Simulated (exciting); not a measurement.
# S K-edge absorption of SiS2, all-electron BSE

Wanted: the near-edge spectrum and the bound core excitons at the S K edge of SiS2.

Method: X-ray absorption, core-level Bethe-Salpeter equation, exchange and statically screened direct term, Tamm-Dancoff, all-electron LAPW+lo LDA, in exciting sodium.

## Step 1: Set-up

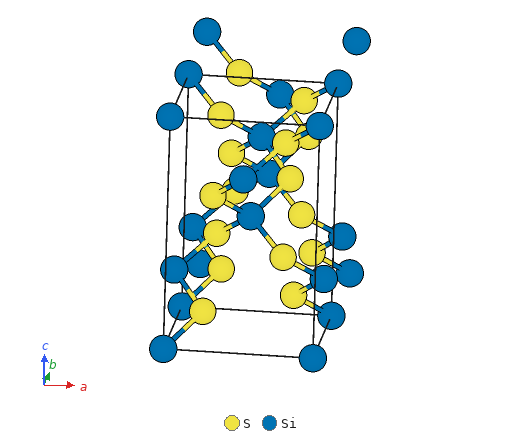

The starting structure, seen slightly off an axis (sulfur yellow, silicon blue). 1×2×1 cells are drawn. This picture shows the conventional cell, with its axes. Bonds to atoms that aren't drawn are left out. Some periodic images of atoms are drawn too.

Structure file:

```
S Si
1.0
    -2.71000    2.71000    4.35900
     2.71000   -2.71000    4.35900
     2.71000    2.71000   -4.35900
S Si
4 2
Direct
  0.10220 0.62500 0.97720
  0.87500 0.89780 0.52280
  0.64780 0.12500 0.02280
  0.37500 0.35220 0.47720
  0.75000 0.25000 0.50000
  0.00000 0.00000 0.00000
```

Differences between curves are given as r.m.s. difference over r.m.s. height.

## Step 2: The self-consistent potential

The species files are the program's own, with muffin-tin radii set in the input.

File input.xml:

```
<input>
  <title>SiS2</title>
  <structure speciespath="." autormt="false" epslat="1.0e-5">
    <crystal>
      <basevect>-5.1211577968 5.1211577968 8.2373161757</basevect>
      <basevect>5.1211577968 -5.1211577968 8.2373161757</basevect>
      <basevect>5.1211577968 5.1211577968 -8.2373161757</basevect>
    </crystal>
    <species speciesfile="S.xml" rmt="1.666">
      <atom coord="0.1022000000 0.6250000000 0.9772000000"/>
      <atom coord="0.8750000000 0.8978000000 0.5228000000"/>
      <atom coord="0.6478000000 0.1250000000 0.0228000000"/>
      <atom coord="0.3750000000 0.3522000000 0.4772000000"/>
    </species>
    <species speciesfile="Si.xml" rmt="2.240">
      <atom coord="0.7500000000 0.2500000000 0.5000000000"/>
      <atom coord="0.0000000000 0.0000000000 0.0000000000"/>
    </species>
  </structure>
  <groundstate do="fromscratch" xctype="LDA_PW" ngridk="3 3 4" rgkmax="7" gmaxvr="14" nempty="8" swidth="0.001" maxscl="100" epsengy="1e-5"/>
</input>
```

Run with:

```sh
$ OMP_NUM_THREADS=1 mpirun -n 2 exciting
```

Output:

```text
EXCITING SODIUM started
********************************************************************************
* Ground-state run starting from atomic densities                              *
********************************************************************************
+ Starting initialization                                                      +
 Lattice vectors (cartesian) :
     -5.1211577968      5.1211577968      8.2373161757
      5.1211577968     -5.1211577968      8.2373161757
      5.1211577968      5.1211577968     -8.2373161757
 Reciprocal lattice vectors (cartesian) :
      0.0000000000      0.6134535936      0.3813854642
      0.6134535936      0.0000000000      0.3813854642
      0.6134535936      0.6134535936      0.0000000000
 Unit cell volume                           :     864.1358899785
 Brillouin zone volume                      :       0.2870500072
 Species :    1 (S)
     parameters loaded from                 :    S.xml
     name                                   :    sulphur
     nuclear charge                         :     -16.00000000
     electronic charge                      :      16.00000000
     atomic mass                            :   58452.74216000
     muffin-tin radius                      :       1.66600000
     # of radial points in muffin-tin       :     300
     atomic positions (lattice) :
       1 :   0.35220000  0.37500000  0.47720000
       2 :   0.12500000  0.64780000  0.02280000
       3 :   0.89780000  0.87500000  0.52280000
       4 :   0.62500000  0.10220000  0.97720000
 Species :    2 (Si)
     parameters loaded from                 :    Si.xml
     name                                   :    silicon
     nuclear charge                         :     -14.00000000
     electronic charge                      :      14.00000000
     atomic mass                            :   51196.73454000
     muffin-tin radius                      :       2.24000000
     # of radial points in muffin-tin       :     300
     atomic positions (lattice) :
       1 :   0.00000000  0.00000000  0.00000000
       2 :   0.25000000  0.75000000  0.50000000
 Total number of atoms per unit cell        :       6
 Spin treatment                             :    spin-unpolarised
 Number of Bravais lattice symmetries       :      16
 Number of crystal symmetries               :       8
 k-point grid                               :       3    3    4
 Total number of k-points                   :      21
 k-point set is reduced with crystal symmetries
 R^MT_min * |G+k|_max (rgkmax)              :       7.00000000
 Species with R^MT_min                      :       1 (S)
 Maximum |G+k| for APW functions            :       4.20168067
 Maximum |G| for potential and density      :      14.00000000
 G-vector grid sizes                        :      50    50    50
 Total number of G-vectors                  :   40057
 Maximum angular momentum used for
     APW functions                          :       8
     computing H and O matrix elements      :       8
     potential and density                  :       8
     inner part of muffin-tin               :       2
 Total nuclear charge                       :     -92.00000000
 Total electronic charge                    :      92.00000000
 Total core charge                          :      60.00000000
 Total valence charge                       :      32.00000000
 Number of empty states                     :       8
 Total number of valence states             :      25
 Maximum Hamiltonian size                   :    1122
 Maximum number of plane-waves              :    1098
 Total number of local-orbitals             :      24
 Exchange-correlation type                  :       3
     Perdew-Wang, Phys. Rev. B 45, 13244 (1992)
 Smearing scheme                            :    Gaussian
 Smearing width                             :       0.00100000
 Using multisecant Broyden potential mixing
+ Ending initialization                                                        +
********************************************************************************
* Groundstate module started                                                   *
********************************************************************************
 Output level for this task is set to normal
+ Self-consistent loop started                                                 +
 Density and potential initialised from atomic data
+ SCF iteration number :    1                                                  +
 Total energy                               :     -2174.32741253
 _______________________________________________________________
 Fermi energy                               :         0.14998782
 Kinetic energy                             :      2174.19061948
 Coulomb energy                             :     -4210.91015118
 Exchange energy                            :      -130.46005847
 Correlation energy                         :        -7.14782237
 DOS at Fermi energy (states/Ha/cell)       :         0.00000000
 Electron charges :
     core                                   :        60.00000000
     core leakage                           :         0.01223881
     valence                                :        32.00000000
     interstitial                           :        15.67660125
     charge in muffin-tin spheres :
                  atom     1     S          :        12.86346997
                  atom     2     S          :        12.86346997
                  atom     3     S          :        12.86346997
                  atom     4     S          :        12.86346997
                  atom     5    Si          :        12.43475943
                  atom     6    Si          :        12.43475943
     total charge in muffin-tins            :        76.32339875
     total charge                           :        92.00000000
 Estimated fundamental gap                  :         0.12524625
        valence-band maximum at   10      0.6667  0.3333  0.2500
     conduction-band minimum at    1      0.0000  0.0000  0.0000
[... further iterations ...]
| Convergence targets achieved. Performing final SCF iteration                 +
 Total energy                               :     -2170.23891723
 _______________________________________________________________
 Fermi energy                               :         0.16153716
 Kinetic energy                             :      2176.59796416
 Coulomb energy                             :     -4209.44335991
 Exchange energy                            :      -130.25577013
 Correlation energy                         :        -7.13775134
 DOS at Fermi energy (states/Ha/cell)       :         0.00000000
 Electron charges :
     core                                   :        60.00000000
     core leakage                           :         0.01215115
     valence                                :        32.00000000
     interstitial                           :        15.93541637
     charge in muffin-tin spheres :
                  atom     1     S          :        12.73522733
                  atom     2     S          :        12.73522733
                  atom     3     S          :        12.73522733
                  atom     4     S          :        12.73522733
                  atom     5    Si          :        12.56183716
                  atom     6    Si          :        12.56183716
     total charge in muffin-tins            :        76.06458363
     total charge                           :        92.00000000
 Estimated fundamental gap                  :         0.10362128
        valence-band maximum at   10      0.6667  0.3333  0.2500
     conduction-band minimum at    1      0.0000  0.0000  0.0000
+ Self-consistent loop stopped                                                 +
 STATE.OUT is written
********************************************************************************
* Groundstate module stopped                                                   *
********************************************************************************
 Total time spent (seconds)                 :       319.73
| EXCITING SODIUM stopped                                                      =
```

The job ended after 5.3 min (2 MPI ranks of Arm Neoverse V1, shared host).

The mesh shows a gap of 2.82 eV. Core levels (Dirac, from the valence top):

| atom | level | energy (eV) |
| --- | --- | --- |
| S | 1s1/2 | -2389.4 |
| S | 2s1/2 | -203.4 |
| S | 2p1/2 | -149.9 |
| S | 2p3/2 | -148.7 |
| Si | 1s1/2 | -1772.8 |
| Si | 2s1/2 | -133.2 |
| Si | 2p1/2 | -90.5 |
| Si | 2p3/2 | -89.8 |

## Step 3: A richer basis for the empty states

Each species file gets more local orbitals, built from u and its energy derivative at 0.15 Ha and u at 0.9 Ha.

input.xml is that of step 2.

File SPECIES.xml, added lines:

```
<lo l="L">  <!-- L = 0, 1, 2 -->
  <wf matchingOrder="0" trialEnergy="0.1500" searchE="false"/>
  <wf matchingOrder="1" trialEnergy="0.1500" searchE="false"/>
  <wf matchingOrder="0" trialEnergy="0.9000" searchE="false"/>
</lo>
```

Run with:

```sh
$ OMP_NUM_THREADS=1 mpirun -n 2 exciting
```

Output:

```text
EXCITING SODIUM started
********************************************************************************
* Ground-state run starting from atomic densities                              *
********************************************************************************
+ Starting initialization                                                      +
[... lattice and species ...]
 Spin treatment                             :    spin-unpolarised
 Number of Bravais lattice symmetries       :      16
[...]
valence-band maximum at   10      0.6667  0.3333  0.2500
     conduction-band minimum at    1      0.0000  0.0000  0.0000
+ Self-consistent loop stopped                                                 +
 STATE.OUT is written
********************************************************************************
* Groundstate module stopped                                                   *
********************************************************************************
 Total time spent (seconds)                 :       374.52
| EXCITING SODIUM stopped                                                      =
[key lines of the parts left out:]
Total energy                               :     -2170.24057201
Fermi energy                               :         0.16178255
```

Elapsed: 6.3 min, on 2 MPI ranks.

Against the first ground state the total energy moves by -8 meV an atom and the gap by 0.00 eV.

(Part 1 of 3 ends here.)

[Banner, clock and machine lines of the logs are left out without a mark of their own.]

[Logs are printed without paths, hosts, clocks, repeated set-up lines and the standing remarks that a program may print on its own settings, such as how far it seeks lower states.]

[Hosts, paths, dates, database ids (printed as entryN), source tags and the programs' standing remarks are cut or masked in the printed files.]
